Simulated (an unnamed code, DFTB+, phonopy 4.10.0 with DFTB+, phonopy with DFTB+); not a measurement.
# MgTl (Pm-3m): cheap methods against DFT phonons, part 3 of 3

Wanted: phonons of MgTl (Pm-3m) from tight binding beside DFT, with their cost.

unnamed code; DFT PBEsol, scalar-relativistic, plane waves, PAW (first level; the others are named where they enter).

So far, highest frequency (cm⁻¹): step 7 (force constants by phonopy, DFTB+ GFN1-xTB) 192; step 11 (cell volume +84.9 %) 208.

The database entry behind the starting cell differs from later determinations by our own check (0.1 to 0.3 % short, probably kX units), so it need not match the best structure at ambient conditions.

## Step 12: The two compared: unnamed-code PBEsol and DFTB+ GFN1-xTB (own cell) (continued)

Lines: unnamed-code PBEsol. Phonon branches along the path, in cm⁻¹:

```
point  branch 1  branch 2  branch 3  branch 4  branch 5  branch 6
    Γ         0         0         0       149       149       149
    X        46        46        75       129       129       165
    M        32        32        55       139       173       173
    Γ         0         0         0       149       149       149
    R        74        74        74       155       155       155
    X        46        46        75       129       129       165
    R        74        74        74       155       155       155
    M        32        32        55       139       173       173
```

The same for DFTB+ GFN1-xTB (own cell):

| point | branch 1 | branch 2 | branch 3 | branch 4 | branch 5 | branch 6 |
| --- | --- | --- | --- | --- | --- | --- |
| Γ | 0 | 0 | 0 | 62 | 62 | 62 |
| X | 13 | 13 | 49 | 49 | 74 | 208 |
| M | -46 | -19 | -19 | 21 | 104 | 104 |
| Γ | 0 | 0 | 0 | 62 | 62 | 62 |
| R | 37 | 37 | 37 | 99 | 99 | 99 |
| X | 13 | 13 | 49 | 49 | 74 | 208 |
| R | 37 | 37 | 37 | 99 | 99 | 99 |
| M | -46 | -19 | -19 | 21 | 104 | 104 |

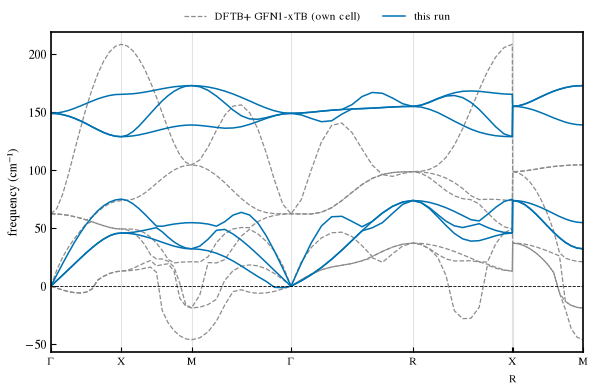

Phonon branches along the path; dashed: DFTB+ GFN1-xTB (own cell).

Differences on the mesh leave out the acoustic modes at Γ and count each listed wavevector once.

The largest difference on the solved modes is 91.0 cm⁻¹, 53 % of the first level's highest frequency, between 136 and 45 cm⁻¹ as paired by rank.

## Step 13: Forces on displaced supercells: too few charge iterations

One setting is spoiled on purpose, to see what the program and the frequencies make of it.

forces.py

```python
import os
import numpy as np
from ase.io import read, write
from ase.units import Rydberg
from ase.calculators.dftb import Dftb
from glob import glob

def calculator(label):
    return Dftb(label=label, directory=label, kpts={'size': (4, 4, 4), 'gamma': True}, Hamiltonian_='xTB', Hamiltonian_Method='GFN1-xTB', Hamiltonian_SCCTolerance=1e-8, Hamiltonian_MaxSCCIterations=5, Hamiltonian_Filling='Fermi { Temperature [K] = 1160 }', Hamiltonian_Mixer='Broyden { MixingParameter = 0.1 }')

forces = []
for name in sorted(glob('POSCAR-*')):
    atoms = read(name, format='vasp')
    atoms.calc = calculator(name.replace('POSCAR', 'disp'))
    forces.append(atoms.get_forces())
    print(name, 'energy', round(atoms.get_potential_energy(), 6), 'eV  largest force', round(float(abs(forces[-1]).max()), 5), 'eV/A', flush=True)
np.save('forces.npy', np.array(forces))
```

POSCAR

```
Mg Tl
 1.0000000000000000
     3.6224806185724314   -0.0000000000000000    0.0000000000000000
    -0.0000000000000000    3.6224806185724314    0.0000000000000000
     0.0000000000000000    0.0000000000000000    3.6224806185724314
 Mg  Tl 
   1   1
Direct
 -0.0000000000000000  0.0000000000000000 -0.0000000000000000
  0.5000000000000000  0.5000000000000000  0.5000000000000000
```

displace.py

```python
import phonopy
from phonopy.interface.calculator import read_crystal_structure, write_supercells_with_displacements
cell, info = read_crystal_structure('POSCAR', interface_mode='vasp')
ph = phonopy.Phonopy(cell, supercell_matrix=[3, 3, 3], primitive_matrix='P')
ph.generate_displacements(distance=0.02)
write_supercells_with_displacements('vasp', ph.supercell, ph.supercells_with_displacements)
ph.save('phonopy_disp.yaml')
print(len(ph.supercells_with_displacements), 'displaced supercells of', len(ph.supercell), 'atoms')
```

Started as:

```
python displace.py
OMP_NUM_THREADS=2 python forces.py
```

The program printed:

```text
Note: The following floating-point exceptions are signalling: IEEE_INVALID_FLAG IEEE_DIVIDE_BY_ZERO IEEE_OVERFLOW_FLAG IEEE_UNDERFLOW_FLAG IEEE_DENORMAL
ERROR STOP
ase.calculators.calculator.CalculationFailed: Calculator "dftb" failed with command "dftb+ > disp-001.out" failed in <dir> with error code 1
```

The run ended with an error: “ase.calculators.calculator.CalculationFailed”.

The fault: too few charge iterations.

## Step 14: All levels side by side

Results are set side by side.

No LO-TO term in any row. Ladder, by row:

```
                    level  volume (Å³/atom)  highest (cm⁻¹)  mean of the real modes (cm⁻¹)  deepest imaginary point, path included (cm⁻¹; 0: none)  zero-point energy (eV/cell)  CPU time (s)
           unnamed PBEsol             23.77           172.8                           99.4                                                       0                      0.03693         305.2
           DFTB+ GFN1-xTB             23.77             192                          114.8                                                   -54.8                            –             –
DFTB+ GFN1-xTB (own cell)             43.95           208.4                           62.2                                                   -46.2                            –             –
```

The highest mode spans 172.8 to 208.4 cm⁻¹ over the rows.

## Step 15: What came out

| Quantity | Value |
| --- | --- |
| space group after relaxation | Pm-3m |
| volume per atom | 23.8 Å³ |
| highest optical zone-centre mode (no LO-TO term) (first level) | 148.9 cm⁻¹ |
| lowest mode on the q mesh (acoustic ones at the zone centre apart) (first level) | 25.4 cm⁻¹ |
| zero-point energy per atom (first level) | 18.5 meV |
| heat capacity at 300 K (first level) | 24.3 J/(mol atoms K) |
| highest frequency, unnamed-code PBEsol | 172.8 cm⁻¹ |
| highest frequency, DFTB+ GFN1-xTB | 192 cm⁻¹ |
| highest frequency, DFTB+ GFN1-xTB (own cell) | 208.4 cm⁻¹ |

**Reading.** In the first level's cell, DFTB+ GFN1-xTB misses unnamed-code PBEsol by 20 % of its highest frequency (root mean square). Each in its own relaxed cell, DFTB+ GFN1-xTB misses unnamed-code PBEsol by 33 % of its highest frequency (root mean square). With unnamed-code PBEsol, MgTl is stable on the wavevectors solved, and its spectrum reaches 173 cm⁻¹. Imaginary modes count as negative numbers here; near zero a small change of the force constants moves a frequency far, so these shares overstate differences in soft modes and another measure could rank the levels otherwise. Where modes are paired by rank, a crossing of modes can hide larger changes than these shares show. Run on this crystal but set aside and not shown: DFTB+ GFN2-xTB (far from the first level; it missed the first level by 190 % in the root mean square). On stability, DFTB+ GFN1-xTB and DFTB+ GFN1-xTB (own cell) disagree with the reference. Fitted and semiempirical models are trusted only near the systems that they were fitted to. These are harmonic frequencies at zero temperature: anharmonic shifts and linewidths and thermal expansion are left out. Spin-orbit coupling is left out, which can matter for the heavy elements here. In a metal the frequencies hang on the k mesh and the smearing, most of all near Kohn anomalies.

[Host names and launcher messages were left out of these logs when they were recorded.]

[Logs are printed without paths, hosts, clocks, repeated set-up lines and the standing remarks that a program may print on its own settings, such as how far it seeks lower states.]

[Hosts, paths, dates, database ids (printed as entryN), source tags and the programs' standing remarks are cut or masked in the printed files.]
